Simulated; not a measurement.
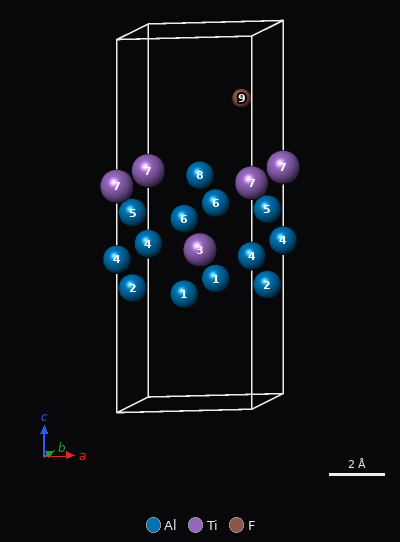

The input geometry (ball-and-stick view of the cell of the calculation, with the vacuum cut short, seen slightly off an axis; atoms are numbered from 1 in the order of the input).

# Ti2Al6F: single-point calculation (part 1 of 2)

The run: single-point calculation of Ti2Al6F (slab, 9 atoms in the cell). Method and program: DFT PBEsol, scalar-relativistic, plane waves, PAW, PAW set soft_1, spin-polarised.

The structure derives from a Materials Project entry. Figures and captions count atoms from 1; the log counts them from 0 in places.

The input:
```yaml
crystal:
  lattice:
    - [5.0564274737, 0.0, 0.0]
    - [2.1777595598, 4.5634221914, 0.0]
    - [0.0, 0.0, 21.0980535559]
  atoms:
    - { symbol: Al, position: [0.5, 0.0, 0.1895909492] }
    - { symbol: Al, position: [0.0, 0.5, 0.1895909492] }
    - { symbol: Ti, position: [0.5, 0.5, 0.2535247157] }
    - { symbol: Al, position: [0.0, 0.0, 0.2535247157] }
    - { symbol: Al, position: [0.0, 0.5, 0.3215280644] }
    - { symbol: Al, position: [0.5, 0.0, 0.3215280644] }
    - { symbol: Ti, position: [0.0, 0.0, 0.3812234311] }
    - { symbol: Al, position: [0.5, 0.5, 0.3838294151] }
    - { symbol: F, position: [0.75, 0.75, 0.5103813737], spin: 1.0 }
basis:
  ecutwfc: 420
kpoints:
  mp_grid: { grid: [6, 6, 1] }
hamiltonian:
  xc: pbesol
  pseudopotentials: { kind: paw, paw: { folder: soft_1 } }
scf:
  occupations: { method: gaussian, width: 0.1 }
output:
  forces: true
  eigenvalues: true
  populations: true
  write_density: true
  write_potential: true
  elf: true
  volumetric_format: npy
magnetization:
  spin_polarized: true
efield:
  axis: 3
  dipole_correction: true
  ramp_width: 0.04
```

Run on 1 thread of Intel Xeon (Sapphire Rapids), 64 GiB of memory available, shared host.

Run as:
```bash
dft run input.yaml --threads 1 --pin off --max-ram 3072MiB --backend cpu --events-out ev --progress --plain --runs-dir out
```

Log:
```
Warning: [file] the record states the generating functional pbe (its physics header spells it `PBE`), which answers neither for hamiltonian.xc's functional nor for the pbesol family's — results may be inconsistent (PPs are generated against a specific XC)
Warning: [file] the record states the generating functional pbe (its physics header spells it `PBE`), which answers neither for hamiltonian.xc's functional nor for the pbesol family's — results may be inconsistent (PPs are generated against a specific XC)
Warning: [file] the record states the generating functional pbe (its physics header spells it `PBE`), which answers neither for hamiltonian.xc's functional nor for the pbesol family's — results may be inconsistent (PPs are generated against a specific XC)
Engine: dft, x86_64-unknown-linux-gnu
Pseudopotentials: kind: paw
Pseudopotential: Al, paw, valence charge 3, recommended cutoff 420 eV (normal), [file]
Pseudopotential: Ti, paw, valence charge 12, recommended cutoff 420 eV (normal), [file]
Pseudopotential: F, paw, valence charge 7, recommended cutoff 420 eV (normal), [file]
Functional definition: PBEsol
  exchange = pbesol_x
  correlation = pbesol_c
Crystal: 9 atoms, lattice volume = 486.829 Å³
Basis set: ecut = 420 eV, 9509 PW (Γ), exchange–correlation on 72×72×288 points (8 copies of the dense FFT grid, shifted against one another)
Bands: 34, of which v1, the nominal top of the filled ones, is band 25 counted from 1 (24 counted from 0)
Symmetry: 2 space group operations
k-points: 13 of 36 (time reversal used)
Non-local potential: Al, projectors of the file, l = 0: 2, l = 1: 2, l = 2: 1
Non-local potential: Ti, projectors of the file, l = 0: 3, l = 1: 2, l = 2: 3, l = 3: 1
Non-local potential: F, projectors of the file, l = 0: 2, l = 1: 2, l = 2: 1
PAW form: soft (Blöchl's): semilocal exchange-correlation on the pseudo side does not see the compensation charge
PAW frozen core: Al, regenerated for the run's functional, and the local potential with it (the file was generated under x = pbe(κ = 0.804, μ = 0.2195149727645171), c = pbe(β = 0.06672455060314922))
PAW frozen core: Ti, regenerated for the run's functional, and the local potential with it (the file was generated under x = pbe(κ = 0.804, μ = 0.2195149727645171), c = pbe(β = 0.06672455060314922))
PAW frozen core: F, regenerated for the run's functional, and the local potential with it (the file was generated under x = pbe(κ = 0.804, μ = 0.2195149727645171), c = pbe(β = 0.06672455060314922))
PAW one-centre angular grid: Al, 110 points (default); XC on 64 Gauss nodes
PAW one-centre angular grid: Ti, 590 points (default); XC on 64 Gauss nodes
PAW one-centre angular grid: F, 110 points (default); XC on 64 Gauss nodes
Starting moments: Σ|m| = 1 μB on 1 of 9 sites
Initial wavefunctions: pseudopotential atomic-orbital guess
Functional: x = pbesol(κ = 0.804, μ = 0.12345679012345678), c = pbesol(β = 0.046)
SCF iter   1: F=—  HF=-8893.242711 eV  |F-HF|=—  |Δ(HF+E_count)|=         —  Δρ=2.89e-2 (↑1.42e-2 ↓2.89e-2)  dr2=1.97e1  dr2_m=9.13e-1  M=0.074 μB ∫|m|=0.197 μB  β_m=0.32  ethr=3.10e-3  p=0.000 e·Å  D=4.17e-7 V/Å  ΔV_dip=-0.00 eV  dr2_dipole=7.43e-1  V_vac-E_F(+/−)=7.44/7.44 eV  ⟨swp⟩=8.9  Hψ=4748  notcnv=0
Mixer restart at iter 1: flushing history
efield: sawtooth ramp at fractional position 0.8300 (placed from the atoms, in the widest stretch of the axis that holds none; the zero of the levels goes with the place), width 0.0400; the density the first Hamiltonian is built on has a dipole p = 0.000 e·Å; the dipole correction subtracts the counter field D = 4.17e-7 V/Å, which shifts the + side's vacuum level by -0.00 eV against the − side's; the planar-averaged density in the ramp window peaks in size at 8.6e-7 e/Å³
preconditioner: auto → LDOS  [metal: Δε(μ)=0.081 eV  Ē_g=4.373 eV  σ=0.100 eV  W_gap=0.41  n_scr=62 (ndim 8)  ℏωp=9.4 eV  f_vac=0.549  D(μ)=6.11/eV (n_scr^D=36)]
spin=Collinear: LDOS preconditioning applied to the charge; magnetization (m = ρ↑ − ρ↓) channel mixes plain (no charge-response kernel on spin).
SCF iter   2: F=—  HF=-8891.487117 eV  |F-HF|=—  |Δ(HF+E_count)|=    1.76e0  Δρ=1.68e-2 (↑9.66e-3 ↓1.68e-2)  dr2=6.33e0  dr2_m=3.95e-1  M=0.137 μB ∫|m|=0.225 μB  β_m=0.50  ethr=3.10e-3  p=-0.205 e·Å  D=-7.62e-2 V/Å  ΔV_dip=1.61 eV  dr2_dipole=2.93e-1  V_vac-E_F(+/−)=7.59/5.98 eV  ⟨swp⟩=2.8  Hψ=1762  notcnv=0  defer=56
density mixer auto → msr1: a metal under ldos (density of states about μ 1.82 of a free-electron gas's, 62 screened modes)
SCF iter   3: F=—  HF=-8890.700925 eV  |F-HF|=—  |Δ(HF+E_count)|=   7.86e-1  Δρ=3.24e-3 (↑3.24e-3 ↓2.85e-3)  dr2=3.24e-1  dr2_m=8.72e-3  M=0.278 μB ∫|m|=0.329 μB  β_m=0.69  ethr=3.10e-3  p=-0.544 e·Å  D=-2.02e-1 V/Å  ΔV_dip=4.27 eV  dr2_dipole=9.78e-4  V_vac-E_F(+/−)=8.35/4.09 eV  ⟨swp⟩=3.9  Hψ=2054  notcnv=0  defer=46
SCF iter   4: F=—  HF=-8890.694055 eV  |F-HF|=—  |Δ(HF+E_count)|=   6.87e-3  Δρ=1.94e-3 (↑1.71e-3 ↓1.94e-3)  dr2=8.46e-2  dr2_m=7.53e-3  M=0.407 μB ∫|m|=0.458 μB  β_m=0.65  ethr=6.61e-4  p=-0.558 e·Å  D=-2.07e-1 V/Å  ΔV_dip=4.38 eV  dr2_dipole=4.58e-4  V_vac-E_F(+/−)=8.82/4.44 eV  ⟨swp⟩=2.2  Hψ=1501  notcnv=0  defer=44
SCF iter   5: F=—  HF=-8890.691848 eV  |F-HF|=—  |Δ(HF+E_count)|=   2.21e-3  Δρ=1.46e-3 (↑1.30e-3 ↓1.46e-3)  dr2=8.89e-3  dr2_m=7.61e-3  M=0.454 μB ∫|m|=0.509 μB  β_m=0.82  ethr=1.73e-4  p=-0.587 e·Å  D=-2.18e-1 V/Å  ΔV_dip=4.60 eV  dr2_dipole=8.93e-5  V_vac-E_F(+/−)=8.92/4.31 eV  ⟨swp⟩=1.8  Hψ=1103  notcnv=0  defer=44
SCF iter   6: F=—  HF=-8890.694105 eV  |F-HF|=—  |Δ(HF+E_count)|=   2.26e-3  Δρ=3.72e-4 (↑2.62e-4 ↓3.72e-4)  dr2=2.84e-3  dr2_m=2.33e-4  M=0.501 μB ∫|m|=0.569 μB  β_m=0.81  ethr=1.81e-5  p=-0.599 e·Å  D=-2.23e-1 V/Å  ΔV_dip=4.70 eV  dr2_dipole=4.26e-4  V_vac-E_F(+/−)=8.91/4.21 eV  ⟨swp⟩=3.0  Hψ=1529  notcnv=0  defer=44
SCF iter   7: F=—  HF=-8890.693891 eV  |F-HF|=—  |Δ(HF+E_count)|=   2.15e-4  Δρ=1.80e-4 (↑1.56e-4 ↓1.80e-4)  dr2=1.17e-4  dr2_m=8.67e-5  M=0.513 μB ∫|m|=0.582 μB  β_m=0.86  ethr=5.79e-6  p=-0.591 e·Å  D=-2.20e-1 V/Å  ΔV_dip=4.64 eV  dr2_dipole=8.84e-7  V_vac-E_F(+/−)=8.90/4.26 eV  ⟨swp⟩=2.4  Hψ=1382  notcnv=0  defer=44
SCF iter   8: F=—  HF=-8890.693967 eV  |F-HF|=—  |Δ(HF+E_count)|=   7.61e-5  Δρ=1.10e-4 (↑7.37e-5 ↓1.10e-4)  dr2=2.10e-5  dr2_m=3.22e-5  M=0.519 μB ∫|m|=0.588 μB  β_m=0.93  ethr=2.39e-7  p=-0.591 e·Å  D=-2.20e-1 V/Å  ΔV_dip=4.63 eV  dr2_dipole=3.07e-7  V_vac-E_F(+/−)=8.90/4.27 eV  ⟨swp⟩=2.4  Hψ=1580  notcnv=0  defer=44
SCF iter   9: F=—  HF=-8890.694010 eV  |F-HF|=—  |Δ(HF+E_count)|=   4.34e-5  Δρ=5.46e-5 (↑5.46e-5 ↓4.89e-5)  dr2=8.87e-6  dr2_m=9.74e-6  M=0.529 μB ∫|m|=0.598 μB  β_m=0.97  ethr=4.29e-8  p=-0.591 e·Å  D=-2.20e-1 V/Å  ΔV_dip=4.63 eV  dr2_dipole=9.82e-10  V_vac-E_F(+/−)=8.90/4.27 eV  ⟨swp⟩=3.0  Hψ=1777  notcnv=0  defer=44
SCF iter  10: F=—  HF=-8890.694024 eV  |F-HF|=—  |Δ(HF+E_count)|=   1.36e-5  Δρ=3.42e-5 (↑2.32e-5 ↓3.42e-5)  dr2=5.33e-6  dr2_m=2.48e-6  M=0.537 μB ∫|m|=0.606 μB  β_m=0.98  ethr=1.81e-8  p=-0.591 e·Å  D=-2.19e-1 V/Å  ΔV_dip=4.63 eV  dr2_dipole=3.07e-10  V_vac-E_F(+/−)=8.90/4.27 eV  ⟨swp⟩=2.8  Hψ=1713  notcnv=0  defer=44
SCF iter  11: F=—  HF=-8890.694027 eV  |F-HF|=—  |Δ(HF+E_count)|=   3.19e-6  Δρ=2.14e-5 (↑1.95e-5 ↓2.14e-5)  dr2=1.45e-6  dr2_m=1.39e-6  M=0.540 μB ∫|m|=0.609 μB  β_m=0.99  ethr=1.09e-8  p=-0.590 e·Å  D=-2.19e-1 V/Å  ΔV_dip=4.63 eV  dr2_dipole=3.10e-8  V_vac-E_F(+/−)=8.90/4.27 eV  ⟨swp⟩=2.3  Hψ=1531  notcnv=0  defer=44
SCF iter  12: F=—  HF=-8890.694029 eV  |F-HF|=—  |Δ(HF+E_count)|=   2.37e-6  Δρ=1.04e-5 (↑7.14e-6 ↓1.04e-5)  dr2=5.39e-7  dr2_m=2.46e-7  M=0.542 μB ∫|m|=0.610 μB  β_m=0.99  ethr=2.96e-9  p=-0.591 e·Å  D=-2.19e-1 V/Å  ΔV_dip=4.63 eV  dr2_dipole=4.30e-10  V_vac-E_F(+/−)=8.90/4.27 eV  ⟨swp⟩=3.1  Hψ=1918  notcnv=0  defer=44
SCF iter  13: F=—  HF=-8890.694030 eV  |F-HF|=—  |Δ(HF+E_count)|=   6.55e-7  Δρ=4.98e-6 (↑3.12e-6 ↓4.98e-6)  dr2=1.17e-7  dr2_m=4.20e-8  M=0.544 μB ∫|m|=0.612 μB  β_m=0.97  ethr=1.10e-9  p=-0.591 e·Å  D=-2.20e-1 V/Å  ΔV_dip=4.63 eV  dr2_dipole=5.83e-10  V_vac-E_F(+/−)=8.90/4.27 eV  ⟨swp⟩=2.5  Hψ=1628  notcnv=0  defer=44
SCF iter  14: F=—  HF=-8890.694030 eV  |F-HF|=—  |Δ(HF+E_count)|=   5.86e-8  Δρ=1.38e-6 (↑1.09e-6 ↓1.38e-6)  dr2=1.78e-8  dr2_m=2.92e-9  M=0.545 μB ∫|m|=0.612 μB  β_m=0.92  ethr=2.39e-10  p=-0.591 e·Å  D=-2.19e-1 V/Å  ΔV_dip=4.63 eV  dr2_dipole=2.43e-11  V_vac-E_F(+/−)=8.90/4.27 eV  ⟨swp⟩=2.8  Hψ=1795  notcnv=0  defer=44
SCF iter  15: F=—  HF=-8890.694030 eV  |F-HF|=—  |Δ(HF+E_count)|=   4.05e-8  Δρ=7.03e-7 (↑4.51e-7 ↓7.03e-7)  dr2=4.15e-9  dr2_m=9.76e-10  M=0.545 μB ∫|m|=0.612 μB  β_m=0.93  ethr=3.63e-11  p=-0.591 e·Å  D=-2.20e-1 V/Å  ΔV_dip=4.63 eV  dr2_dipole=3.53e-10  V_vac-E_F(+/−)=8.90/4.27 eV  ⟨swp⟩=22.2  Hψ=8059  notcnv=0
SCF iter  16: F=-8890.694030 eV  HF=-8890.694030 eV  |F-HF|=1.46e-11  |Δ(HF+E_count)|=   4.46e-9  Δρ=3.15e-7 (↑3.03e-7 ↓3.15e-7)  dr2=1.14e-9  dr2_m=2.79e-10  M=0.545 μB ∫|m|=0.612 μB  ethr=8.46e-12  p=-0.591 e·Å  D=-2.20e-1 V/Å  ΔV_dip=4.63 eV  dr2_dipole=1.01e-10  V_vac-E_F(+/−)=8.90/4.27 eV  ⟨swp⟩=8.9  Hψ=5135  notcnv=0
SCF 1 converged in 16 iterations: F = -8890.694030 eV  dr2 = 1.14e-9
  greatest PAW one-centre occupation: 0.998 electrons in one spin orbital (limit 2), on the Ti atom at site 6 (counted from 0), in its partial waves of l = 0
```

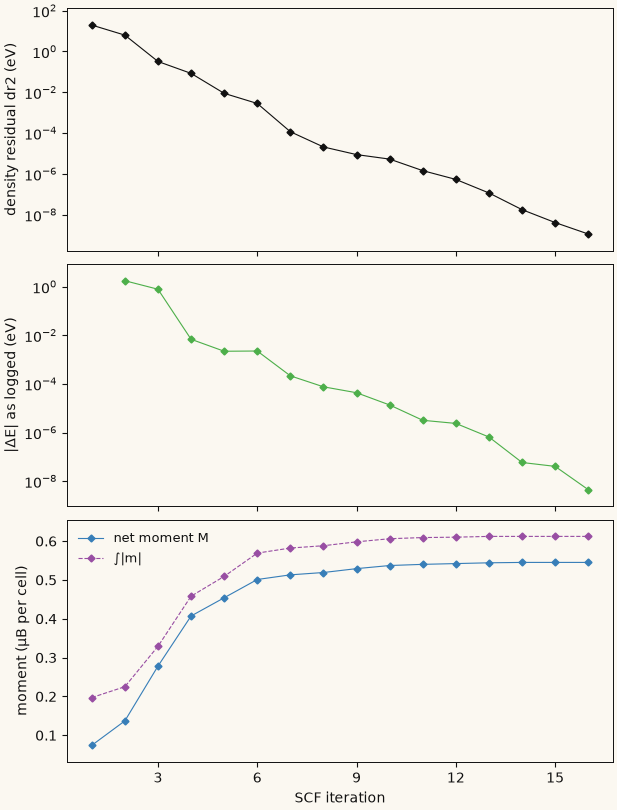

Convergence of the self-consistent field: density residual dr2, size of the energy change and magnetic moment against the SCF iteration. The residual falls at every step. The net moment goes from 0.1 to 0.5 μB per cell.

Timing: the PBEsol single point behind this (9 atoms in its input) needed 56 s on one thread of Intel Xeon Platinum 8488C (Sapphire Rapids). The machine was shared, and the program was a development build.
